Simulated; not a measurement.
# Magnetocrystalline anisotropy of LaCrGe3

Spin–orbit coupling ties the moments of LaCrGe3 to the lattice. Along which direction, and how strongly?

Main program and level: unnamed code; LDA; plane-wave spin-polarised DFT, collinear, default PAW files, self-consistent single point.

In doubt: warnings of the run leave room for a lower electronic state (in some of the runs), so energies may not be the lowest and differences between runs may mislead.

### 1. The structure

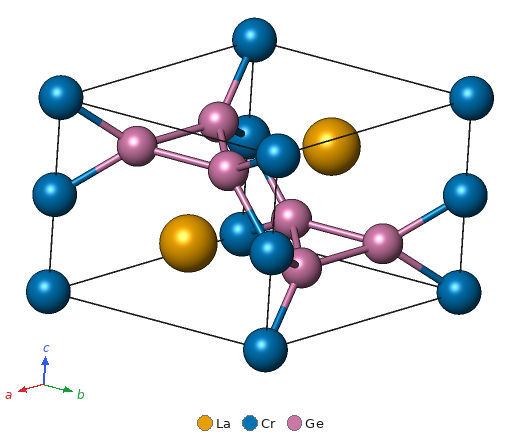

Start, viewed from a free direction; lanthanum orange, chromium blue, germanium pink. Bonds to atoms that aren't drawn are left out. Some periodic images of atoms are drawn too.

### 2. The magnetic state

The anisotropy is taken about the ferromagnetic state from the start «ferro ++», the lowest with moments of 3 typed orders that finished (1 did not); other orders were not tried. Wavevectors q are in fractions of the reciprocal vectors of the smallest cell of the crystal, not of the conventional one.

input.yaml reads:

```yaml
crystal:
  lattice:
    - [6.2004, 0.0, 0.0]
    - [-3.1002, 5.3697039136, 0.0]
    - [0.0, 0.0, 5.766]
  atoms:
    - { symbol: La, position: [0.3333333333, 0.6666666667, 0.75] }
    - { symbol: La, position: [0.6666666667, 0.3333333333, 0.25] }
    - { symbol: Cr, position: [0.0, 0.0, 0.0], spin: 2.5 }
    - { symbol: Cr, position: [0.0, 0.0, 0.5], spin: 2.5 }
    - { symbol: Ge, position: [0.19335, 0.3867, 0.25] }
    - { symbol: Ge, position: [0.80665, 0.19335, 0.75] }
    - { symbol: Ge, position: [0.6133, 0.80665, 0.25] }
    - { symbol: Ge, position: [0.80665, 0.6133, 0.75] }
    - { symbol: Ge, position: [0.19335, 0.80665, 0.25] }
    - { symbol: Ge, position: [0.3867, 0.19335, 0.75] }
magnetization:
  spin_polarized: true
kpoints:
  mp_grid: { grid: [6, 6, 6] }
hamiltonian:
  xc: lda
scf:
  occupations: { method: fermi_dirac, width: 0.05 }
checkpoint:
  write: ground.run
  compress: false
  write_wavefunctions: false
  write_every: 100000
```

Started as:

```sh
$ dft run input.yaml --threads 8 --pin off --max-ram 16384MiB --backend cpu --events-out ev --progress --plain --runs-dir out
```

Numbers of over 12 decimals in the logs are rounded to 6 here.

Output:

```text
Engine: dft, aarch64-unknown-linux-gnu
Pseudopotentials: kind: paw
Pseudopotential: La, paw, valence charge 11, recommended cutoff 420 eV (normal), La.paw
Pseudopotential: Cr, paw, valence charge 14, recommended cutoff 420 eV (normal), Cr.paw
Pseudopotential: Ge, paw, valence charge 14, recommended cutoff 420 eV (normal), Ge.paw
Functional definition: SPW92
  exchange = slater_x
  correlation = pw_c
Crystal: 10 atoms, lattice volume = 191.975 Å³
Basis set: ecut = 420 eV, 3769 PW (Γ)
Bands: 84, of which v1, the nominal top of the filled ones, is band 67 counted from 1 (66 counted from 0)
Symmetry: 24 space group operations
Space group: P63/mmc (ITA 194), of the structure as read, at distance tolerance 5.8e-5 Å
Magnetic group: BNS 194.263 (UNI 1493), of the structure as read, at distance tolerance 5.8e-5 Å
k-points: 28 of 216
Non-local potential: La, projectors of the file, l = 0: 3, l = 1: 2, l = 2: 2, l = 3: 3
Non-local potential: Cr, projectors of the file, l = 0: 3, l = 1: 2, l = 2: 3, l = 3: 1
Non-local potential: Ge, projectors of the file, l = 0: 2, l = 1: 2, l = 2: 3, l = 3: 1
PAW form: soft (Blöchl's): semilocal exchange-correlation on the pseudo side does not see the compensation charge
PAW frozen core: La, regenerated for the run's functional, and the local potential with it (the file was generated under x = pbe(κ = 0.804, μ = 0.219515), c = pbe(β = 0.066725))
PAW frozen core: Cr, regenerated for the run's functional, and the local potential with it (the file was generated under x = pbe(κ = 0.804, μ = 0.219515), c = pbe(β = 0.066725))
PAW frozen core: Ge, regenerated for the run's functional, and the local potential with it (the file was generated under x = pbe(κ = 0.804, μ = 0.219515), c = pbe(β = 0.066725))
PAW one-centre angular grid: La, 590 points (default); XC on 64 Gauss nodes
PAW one-centre angular grid: Cr, 590 points (default); XC on 64 Gauss nodes
PAW one-centre angular grid: Ge, 590 points (default); XC on 64 Gauss nodes
Initial density: superposition of atomic densities (chi_scale 0.1, normalization cell, long waves kept (reshape's long-wave potential 0.00 eV rms))
Starting moments: Σ|m| = 5 μB on 2 of 10 sites
Initial wavefunctions: pseudopotential atomic-orbital guess
Functional: x = slater, c = lda
SCF iter   1: F=—  HF=-44087.602918 eV  |F-HF|=—  |Δ(HF+E_count)|=         —  Δρ=1.48e-1 (↑1.48e-1 ↓5.33e-2)  dr2=1.26e2  dr2_m=4.36e0  M=1.520 μB ∫|m|=1.888 μB  β_m=0.30  ethr=3.10e-3  ⟨swp⟩=5.9  Hψ=14803  notcnv=0
Mixer restart at iter 1: flushing history
preconditioner: auto → Kerker (q_TF=auto, 2.570 Å⁻¹)  [metal: Δε(μ)=0.017 eV  Ē_g=16.434 eV  σ=0.050 eV  W_gap=0.08  n_scr=58 (ndim 8)  ℏωp=28.6 eV  f_vac=0.000  D(μ)=4.59/eV (n_scr^D=26)]
spin=Collinear: Kerker preconditioning applied to the charge; magnetization (m = ρ↑ − ρ↓) channel mixes plain (no charge-response kernel on spin).
SCF iter   2: F=—  HF=-44096.839394 eV  |F-HF|=—  |Δ(HF+E_count)|=    9.24e0  Δρ=1.97e-2 (↑1.97e-2 ↓1.69e-2)  dr2=2.37e0  dr2_m=1.65e-1  M=2.523 μB ∫|m|=3.429 μB  β_m=0.30  ethr=3.10e-3  ⟨swp⟩=6.2  Hψ=16553  notcnv=0  defer=3
SCF iter   3: F=—  HF=-44096.596371 eV  |F-HF|=—  |Δ(HF+E_count)|=   2.43e-1  Δρ=1.34e-2 (↑1.34e-2 ↓1.22e-2)  dr2=8.93e-1  dr2_m=7.46e-2  M=2.535 μB ∫|m|=3.476 μB  β_m=0.56  ethr=1.77e-3  ⟨swp⟩=3.4  Hψ=6717  notcnv=0  defer=145
SCF iter   4: F=—  HF=-44097.176359 eV  |F-HF|=—  |Δ(HF+E_count)|=   5.80e-1  Δρ=7.49e-3 (↑7.49e-3 ↓6.31e-3)  dr2=5.44e-1  dr2_m=2.79e-3  M=2.547 μB ∫|m|=3.542 μB  β_m=0.64  ethr=6.67e-4  ⟨swp⟩=3.6  Hψ=9812  notcnv=0  defer=168
SCF iter   5: F=—  HF=-44097.423721 eV  |F-HF|=—  |Δ(HF+E_count)|=   2.47e-1  Δρ=5.97e-3 (↑5.97e-3 ↓4.11e-3)  dr2=4.18e-1  dr2_m=2.20e-3  M=2.543 μB ∫|m|=3.537 μB  β_m=0.71  ethr=4.06e-4  ⟨swp⟩=3.6  Hψ=6730  notcnv=0  defer=192
SCF iter   6: F=—  HF=-44097.463027 eV  |F-HF|=—  |Δ(HF+E_count)|=   3.93e-2  Δρ=1.70e-3 (↑1.70e-3 ↓1.02e-3)  dr2=4.74e-2  dr2_m=8.45e-4  M=2.536 μB ∫|m|=3.528 μB  β_m=0.77  ethr=3.12e-4  ⟨swp⟩=3.9  Hψ=7400  notcnv=0  defer=254
SCF iter   7: F=—  HF=-44097.456705 eV  |F-HF|=—  |Δ(HF+E_count)|=   6.32e-3  Δρ=9.51e-4 (↑9.51e-4 ↓4.92e-4)  dr2=5.21e-3  dr2_m=6.06e-4  M=2.546 μB ∫|m|=3.562 μB  β_m=0.80  ethr=3.54e-5  ⟨swp⟩=3.8  Hψ=8221  notcnv=0  defer=295
SCF iter   8: F=—  HF=-44097.455216 eV  |F-HF|=—  |Δ(HF+E_count)|=   1.49e-3  Δρ=7.35e-4 (↑7.35e-4 ↓1.83e-4)  dr2=2.39e-3  dr2_m=1.64e-4  M=2.551 μB ∫|m|=3.582 μB  β_m=0.90  ethr=3.88e-6  ⟨swp⟩=2.0  Hψ=8521  notcnv=0  defer=295
SCF iter   9: F=—  HF=-44097.455349 eV  |F-HF|=—  |Δ(HF+E_count)|=   1.32e-4  Δρ=1.13e-4 (↑1.13e-4 ↓9.60e-5)  dr2=6.94e-5  dr2_m=1.40e-5  M=2.552 μB ∫|m|=3.589 μB  β_m=0.95  ethr=1.78e-6  ⟨swp⟩=2.0  Hψ=5542  notcnv=0  defer=295
SCF iter  10: F=—  HF=-44097.455333 eV  |F-HF|=—  |Δ(HF+E_count)|=   1.59e-5  Δρ=5.55e-5 (↑5.55e-5 ↓1.79e-5)  dr2=1.85e-5  dr2_m=7.76e-7  M=2.553 μB ∫|m|=3.594 μB  β_m=0.97  ethr=5.18e-8  ⟨swp⟩=2.0  Hψ=8099  notcnv=0  defer=295
SCF iter  11: F=—  HF=-44097.455335 eV  |F-HF|=—  |Δ(HF+E_count)|=   2.12e-6  Δρ=8.69e-6 (↑8.69e-6 ↓8.68e-6)  dr2=1.08e-6  dr2_m=9.35e-10  M=2.553 μB ∫|m|=3.595 μB  β_m=0.99  ethr=1.38e-8  ⟨swp⟩=2.0  Hψ=6229  notcnv=0  defer=295
SCF iter  12: F=—  HF=-44097.455335 eV  |F-HF|=—  |Δ(HF+E_count)|=   3.80e-7  Δρ=5.61e-6 (↑5.61e-6 ↓1.92e-6)  dr2=1.57e-7  dr2_m=8.61e-9  M=2.553 μB ∫|m|=3.595 μB  β_m=0.99  ethr=8.08e-10  ⟨swp⟩=2.0  Hψ=7564  notcnv=0  defer=295
SCF iter  13: F=—  HF=-44097.455335 eV  |F-HF|=—  |Δ(HF+E_count)|=   2.07e-8  Δρ=3.04e-7 (↑2.68e-7 ↓3.04e-7)  dr2=4.80e-10  dr2_m=4.25e-11  M=2.553 μB ∫|m|=3.595 μB  β_m=0.98  ethr=1.17e-10  ⟨swp⟩=2.1  Hψ=6277  notcnv=0  defer=295
SCF iter  14: F=-44097.455335 eV  HF=-44097.455335 eV  |F-HF|=3.30e-9  |Δ(HF+E_count)|=  6.40e-10  Δρ=5.74e-7 (↑5.74e-7 ↓4.11e-7)  dr2=3.39e-9  dr2_m=1.31e-11  M=2.553 μB ∫|m|=3.595 μB  ethr=1.00e-12  ⟨swp⟩=8.7  Hψ=20146  notcnv=0
SCF 1 converged in 14 iterations: F = -44097.455335 eV  dr2 = 3.39e-9
[...]
SCF converged after 14 iterations
Magnetization: 2.5530 μB (68.2765 up, 65.7235 down)
Absolute magnetization: 3.5960 μB (∫|ρ↑−ρ↓|, with the PAW one-centre terms)
Spin contamination: 0.1976 ħ² per cell (⟨S²⟩ above its minimum at these occupations)
Per-site moments (μB) at R_I (Å): [(-0.047808, 1.284284), (-0.047808, 1.284284), (1.390687, 1.042706), (1.390687, 1.042706), (-0.028873, 1.042706), (-0.028873, 1.042706), (-0.028873, 1.042706), (-0.028873, 1.042706), (-0.028873, 1.042706), (-0.028873, 1.042706)]
Free energy (F): -44097.455335 eV
Harris-Foulkes:  -44097.455335 eV  (|F-HF|=3.30e-9)
Internal energy: -44097.419812 eV  (E = F + TS)
E sigma→0 (E₀):  -44097.437574 eV
Entropy (-TS):   -0.035523 eV (-3.552 meV/atom)
Fermi energy:    13.053502 eV
--- Per-component energies (eV) ---
  E_band       = -1026.984560
  E_kinetic    = 1747.623084
  E_local      = -17624.132501  (includes V_loc(G=0)·N_el)
  E_nonlocal   = 2898.080736
  E_hartree    = 7757.925826
  E_xc         = -1008.981266
  E_vxc        = -1046.163924  (∫ρ·V_xc dr)
  E_paw        = -24420.046783  (= ΣΔE_a)
  E_vpaw       = -2518.249982  (= ΣTr[D̂ρ^β])
  E_aug_tail   = 0.002467  (compensation charges beyond the density's cutoff)
  E_ewald      = -13460.717014
  E_core_change = 12.825640  (= ΣΔE_core)
  E_smearing   = -0.035523  (= −TS)
  E_closure    = -0.000000  (closes the sum)
  Σ components = -44097.455335   (vs F -44097.455335, Δ=0.00e0)
```

The job ended after 27 s (8 threads of Arm Neoverse N1, shared host; peak memory 1.4 GiB).

The column dr2 measures how far the density is from self-consistency, as an energy; F and HF (Harris–Foulkes) agree once it is small.

Site moment by atom:

```tsv
atom	site moment (μB)
La1	-0.05
La2	-0.05
Cr3	1.39
Cr4	1.39
Ge5	-0.03
Ge6	-0.03
Ge7	-0.03
Ge8	-0.03
Ge9	-0.03
Ge10	-0.03
```

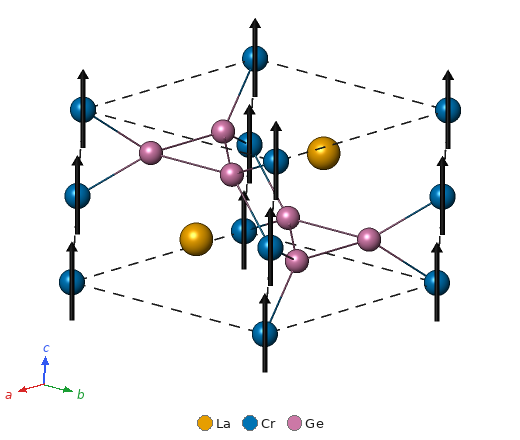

Site moment as arrows, the longest 1.39 μB. Up and down stand for the sign. Arrows give size and sign along the axis of quantisation, drawn up and down the page. Bonds to atoms that aren't drawn are left out. Some periodic images of atoms are drawn too.

### 3. Anisotropy on a 8×8×8 mesh

Without spin–orbit coupling the computed energy does not depend on the moments' direction. This run adds it in second variation and turns the moments along several directions.

Edit input.yaml of step 2 so:

```diff
@@ -8,4 +8,4 @@
     - { symbol: La, position: [0.6666666667, 0.3333333333, 0.25] }
-    - { symbol: Cr, position: [0.0, 0.0, 0.0], spin: 2.5 }
-    - { symbol: Cr, position: [0.0, 0.0, 0.5], spin: 2.5 }
+    - { symbol: Cr, position: [0.0, 0.0, 0.0], spin: 1.4 }
+    - { symbol: Cr, position: [0.0, 0.0, 0.5], spin: 1.4 }
     - { symbol: Ge, position: [0.19335, 0.3867, 0.25] }
@@ -24,6 +24,9 @@
   occupations: { method: fermi_dirac, width: 0.05 }
+  lower_state_search: "off"
+output:
+  eigenstates:
+    nscf_kmesh: { grid: [8, 8, 8] }
+    top_band: c134
+    magnetocrystalline_anisotropy: {}
 checkpoint:
-  write: ground.run
-  compress: false
-  write_wavefunctions: false
-  write_every: 100000
+  read: ground.run
```

Output:

```text
Warning: checkpoint.read: spin seed differs: saved …, current …; the loaded state replaces the seed-built initial guess (but the starting_ns of a DFT+U solve that opens without the state's occupation matrices), so the run may converge into the producing seed's basin, or, where the symmetry group that follows from this deck's starting moments and starting_ns does not hold the saved magnetisation, lose that magnetisation at its first build. Where atoms have moved since the state was saved, this difference can also decide whether moments are moved with them. A self-consistent run of this deck without the state starts from its starting moments and, under a DFT+U term, its starting_ns
[...]
Crystal: 10 atoms, lattice volume = 191.975 Å³
Basis set: ecut = 420 eV, 3769 PW (Γ)
Bands: 83, of which v1, the nominal top of the filled ones, is band 67 counted from 1 (66 counted from 0)
Symmetry: 24 space group operations
[...]
k-points: 28 of 216
[...]
Stability of the state it starts from, as read at its close in the collinear treatment: not read negative (Ritz values of 1 − χ₀K, real part plus size of imaginary part, from 0.64 to 0.76, by its mixing steps under the symmetry group of the SCF that read it); its run was given moments
Starting moments: Σ|m| = 2.8 μB on 2 of 10 sites; this step starts from the density that it was given
[...]
iter 1 solved again at ethr=8.48e-8 eV; its pass at ethr=3.10e-3 eV (dr2=1.14e-4 eV) is discarded
SCF iter   1: F=—  HF=-44097.455306 eV  |F-HF|=—  |Δ(HF+E_count)|=         —  Δρ=6.00e-7 (↑6.00e-7 ↓4.27e-7)  dr2=3.04e-9  dr2_m=1.95e-11  M=2.553 μB ∫|m|=3.595 μB  β_m=0.30  ethr=8.48e-8  ⟨swp⟩=4.0  Hψ=30075  notcnv=0
eigensolver tolerance schedule: the retry pair's looser diagonalisation over-reported the residual by 37323.43 of it (diagonalisation noise at an unbounded share of the residual, at the tolerance the schedule requests for it); recorded, not acted on — ethr = c·dr2/N_el stays at c = 1.0e-1
[...]
SCF iter   2: F=—  HF=-44097.455335 eV  |F-HF|=—  |Δ(HF+E_count)|=   2.95e-5  Δρ=3.59e-7 (↑3.59e-7 ↓2.74e-7)  dr2=8.24e-10  dr2_m=4.24e-12  M=2.553 μB ∫|m|=3.595 μB  β_m=0.24  ethr=2.27e-12  ⟨swp⟩=8.2  Hψ=18695  notcnv=0
SCF iter   3: F=-44097.455335 eV  HF=-44097.455335 eV  |F-HF|=1.16e-10  |Δ(HF+E_count)|=  7.28e-11  Δρ=8.37e-8 (↑8.37e-8 ↓6.81e-8)  dr2=7.96e-11  dr2_m=8.05e-13  M=2.553 μB ∫|m|=3.595 μB  ethr=1.00e-12  ⟨swp⟩=1.3  Hψ=10069  notcnv=0
SCF 1 converged in 3 iterations: F = -44097.455335 eV  dr2 = 7.96e-11
[...]
NSCF: frozen V_eff on 50 k-points
Magnetocrystalline anisotropy: 0 of 50 k-points coupled
Magnetocrystalline anisotropy: 20 of 50 k-points coupled
Magnetocrystalline anisotropy: 40 of 50 k-points coupled
Magnetocrystalline anisotropy: 50 of 50 k-points coupled
SCF converged after 3 iterations
Magnetization: 2.5530 μB (68.2765 up, 65.7235 down)
Absolute magnetization: 3.5960 μB (∫|ρ↑−ρ↓|, with the PAW one-centre terms)
[...]
Per-site moments (μB) at R_I (Å): [(-0.047808, 1.284284), (-0.047808, 1.284284), (1.390689, 1.042706), (1.390689, 1.042706), (-0.028873, 1.042706), (-0.028873, 1.042706), (-0.028873, 1.042706), (-0.028873, 1.042706), (-0.028873, 1.042706), (-0.028873, 1.042706)]
Free energy (F): -44097.455335 eV
[...]
Internal energy: -44097.419812 eV  (E = F + TS)
E sigma→0 (E₀):  -44097.437573 eV
Entropy (-TS):   -0.035523 eV (-3.552 meV/atom)
Fermi energy:    13.053496 eV
[...]
--- Band table (eV; the first three rows and the last of 56) ---
  k-point 0 ↑: bands = [... 63 lower, 11.3656, 12.1281, 12.1281, 12.6382, 12.6382, 13.3139, 13.3844, 13.3844, ... 12 higher]
  k-point 1 ↑: bands = [... 63 lower, 11.4939, 12.2898, 12.2898, 12.5991, 12.6893, 12.6893, 13.4851, 13.4851, ... 12 higher]
  k-point 2 ↑: bands = [... 63 lower, 11.6209, 12.2253, 12.5803, 12.5803, 12.7787, 12.7787, 13.1311, 13.9296, ... 12 higher]
  k-point 27 ↓: bands = [... 63 lower, 11.6874, 12.5399, 12.5399, 13.0217, 13.0217, 13.6004, 13.6004, 14.1994, ... 12 higher]
```

It took 2.1 min on 8 threads; peak memory 2.8 GiB.

Read from the output:

```yaml
free_energy: -44097.4553 eV
magnetization: 2.553 μB
symmetry_operations: 24
final_state: ferromagnetic
kernel_scale: 1.023
goldstone_residual: 0.006460
uniaxial_constants_k1_k2: 0.2587, 8.45e-5 meV
k1_k2_by_tetrahedra: 0.2730, -0.002006 meV
```

Force theorem, second variation; meV a cell from the first direction. Anisotropy, by row:

```tsv
x	y	z	energy (meV)	energy tetrahedra (meV)	beyond first order (meV)	spread (meV)	spread tetrahedra (meV)	on atom La1 (meV)	on atom La2 (meV)	on atom Cr3 (meV)	on atom Cr4 (meV)	on atom Ge5 (meV)
0	0	1	0	0	6.15e-5	0	0	0	0	0	0	0
1	0	0	0.2588	0.2726	4.81e-5	0.07229	0.2452	0.05772	0.05772	0.0605	0.0605	0.008535
0.866	0.5	0	0.2588	0.2694	4.81e-5	0.0723	0.2408	0.05772	0.05772	0.0605	0.0605	0.006012
0.7071	0	0.7071	0.1294	0.1362	4.78e-5	0.03601	0.09372	0.02883	0.02883	0.03026	0.03026	0.004271
```

Energies count from the first direction. The columns «spread» are the scatter between sub-meshes. A cell here is the cell of the run, with 10 atoms. «Beyond first order» is the run's estimate of what its approximation leaves out. The last columns give the parts found on single atoms (the first five of 10), which need not add up to the whole.

The directions spread over 0.259 meV a cell, the easiest of those tried, (0.00, 0.00, 1.00), lying 0° from the conventional c axis. The largest of the run's measures of uncertainty (scatter between sub-meshes where computed, gap between the sums, terms beyond first order) is 0.245 meV.

### 4. Anisotropy on a 10×10×10 mesh

Differences of this size are sensitive to the sampling, so the pass is repeated on another mesh.

Edit input.yaml of step 3 so:

```diff
@@ -27,3 +27,3 @@
   eigenstates:
-    nscf_kmesh: { grid: [8, 8, 8] }
+    nscf_kmesh: { grid: [10, 10, 10] }
     top_band: c134
```

Output:

```text
[...]
Crystal: 10 atoms, lattice volume = 191.975 Å³
Basis set: ecut = 420 eV, 3769 PW (Γ)
Bands: 83, of which v1, the nominal top of the filled ones, is band 67 counted from 1 (66 counted from 0)
Symmetry: 24 space group operations
[...]
k-points: 28 of 216
[...]
SCF iter   3: F=-44097.455335 eV  HF=-44097.455335 eV  |F-HF|=1.16e-10  |Δ(HF+E_count)|=  7.28e-11  Δρ=8.37e-8 (↑8.37e-8 ↓6.81e-8)  dr2=7.96e-11  dr2_m=8.05e-13  M=2.553 μB ∫|m|=3.595 μB  ethr=1.00e-12  ⟨swp⟩=1.3  Hψ=10069  notcnv=0
SCF 1 converged in 3 iterations: F = -44097.455335 eV  dr2 = 7.96e-11
[...]
Magnetocrystalline anisotropy: 0 of 84 k-points coupled
Magnetocrystalline anisotropy: 20 of 84 k-points coupled
[...]
Magnetocrystalline anisotropy: 84 of 84 k-points coupled
SCF converged after 3 iterations
Magnetization: 2.5530 μB (68.2765 up, 65.7235 down)
Absolute magnetization: 3.5960 μB (∫|ρ↑−ρ↓|, with the PAW one-centre terms)
[...]
Per-site moments (μB) at R_I (Å): [(-0.047808, 1.284284), (-0.047808, 1.284284), (1.390689, 1.042706), (1.390689, 1.042706), (-0.028873, 1.042706), (-0.028873, 1.042706), (-0.028873, 1.042706), (-0.028873, 1.042706), (-0.028873, 1.042706), (-0.028873, 1.042706)]
Free energy (F): -44097.455335 eV
[...]
Internal energy: -44097.419812 eV  (E = F + TS)
E sigma→0 (E₀):  -44097.437573 eV
Entropy (-TS):   -0.035523 eV (-3.552 meV/atom)
Fermi energy:    13.053496 eV
[...]
--- Band table (eV; the first three rows and the last of 56) ---
  k-point 0 ↑: bands = [... 63 lower, 11.3656, 12.1281, 12.1281, 12.6382, 12.6382, 13.3139, 13.3844, 13.3844, ... 12 higher]
  k-point 1 ↑: bands = [... 63 lower, 11.4939, 12.2898, 12.2898, 12.5991, 12.6893, 12.6893, 13.4851, 13.4851, ... 12 higher]
  k-point 2 ↑: bands = [... 63 lower, 11.6209, 12.2253, 12.5803, 12.5803, 12.7787, 12.7787, 13.1311, 13.9296, ... 12 higher]
  k-point 27 ↓: bands = [... 63 lower, 11.6874, 12.5399, 12.5399, 13.0217, 13.0217, 13.6004, 13.6004, 14.1994, ... 12 higher]
```

Run time: 3.3 min. Hardware: 8 threads; peak memory 3.7 GiB.

This step gave:

- free energy: -44097.4553 eV
- magnetization: 2.553 μB
- symmetry operations: 24
- final state: ferromagnetic
- kernel scale: 1.021
- Goldstone residual: 0.006455
- uniaxial constants K1, K2: 0.2667, -4.09e-5 meV
- K1, K2 by tetrahedra: 0.3441, 0.04008 meV

Force theorem, second variation; meV a cell from the first direction. Anisotropy, by row:

```tsv
x	y	z	energy (meV)	energy tetrahedra (meV)	beyond first order (meV)	spread (meV)	spread tetrahedra (meV)	on atom La1 (meV)	on atom La2 (meV)	on atom Cr3 (meV)	on atom Cr4 (meV)	on atom Ge5 (meV)
0	0	1	0	0	5.92e-5	0	0	0	0	0	0	0
1	0	0	0.2667	0.3841	5.01e-5	0.08743	0.3505	0.05848	0.05848	0.06265	0.06265	0.009637
0.866	0.5	0	0.2667	0.3843	5.01e-5	0.09246	0.3877	0.05848	0.05848	0.06265	0.06265	0.006766
0.7071	0	0.7071	0.1333	0.1821	4.77e-5	0.04362	0.1762	0.02921	0.02921	0.03136	0.03136	0.004817
```

The directions spread over 0.267 meV a cell, the easiest of those tried, (0.00, 0.00, 1.00), lying 0° from the conventional c axis. The largest of the run's measures of uncertainty (scatter between sub-meshes where computed, gap between the sums, terms beyond first order) is 0.388 meV.

### 5. The meshes together

```tsv
mesh	range of energies (meV a cell)	easiest, from c (°)	time
8×8×8	0.259	0	2.1 min
10×10×10	0.267	0	3.3 min
```

### 6. Summary of results

| Item | Value |
| --- | --- |
| easiest direction tried | (0.00, 0.00, 1.00) |
| angle of the lowest from c | 0° |
| spread of the directions' energies | 0.267 meV a cell |

On the finest mesh the easiest of the directions tried lies 0° from the c axis, and turning to the hardest one tried costs 0.267 meV a cell of 10 atoms; the run's largest measure of uncertainty is 0.388 meV. Between the last two meshes the direction of the smeared sum stays and the size goes from 0.259 to 0.267 meV.

What this leaves open: The anisotropy comes from the force theorem. The anisotropy from dipole–dipole forces, which matters for large moments, is not included. The cell is a database entry; whether it is the phase that this substance takes at low temperature was not checked, so the results belong to this structure alone.

[Logs and program files are shortened in this print: banners, set-up blocks, solver, clock and traceback lines can be left out without a mark of their own.]

[Logs are printed without paths, hosts, clocks, repeated set-up lines and the standing remarks that a program may print on its own settings, such as how far it seeks lower states.]

[Hosts, paths, dates, database ids (printed as entryN), source tags and the programs' standing remarks are cut or masked in the printed files.]

[Where a cell is said to come from a database of computed structures, the database is the Materials Project.]
